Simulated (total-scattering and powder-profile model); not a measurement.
# G(r) of NaCr₃O₈ with X-rays and with neutrons

NaCr₃O₈, monoclinic, space group C2/m (No. 12), with a = 8.713 Å, b = 5.549 Å, c = 7.028 Å and β = 90.1° (computed by DFT). Both functions were computed from this structure, cut at Q = 40 Å⁻¹.

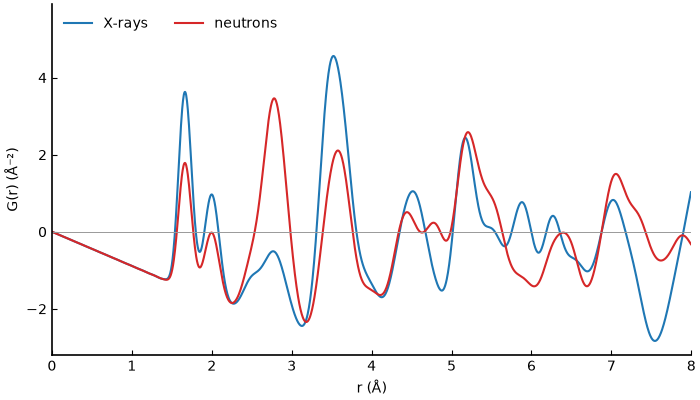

Every pair of atoms contributes at the same distance to both curves, but not with the same weight, since it counts by the product of what both atoms scatter. Cr–Cr pairs, nearest at 3.42 Å, have a weight of 3.84 with X-rays and 0.51 with neutrons (1 would be a pair of average scatterers). X-rays weigh atoms by their electrons (Cr 24, Na 11 and O 8), neutrons by nuclear scattering lengths (Cr 3.6 fm, Na 3.6 fm and O 5.8 fm). The run says nothing on whether this crystal structure is the stable one.
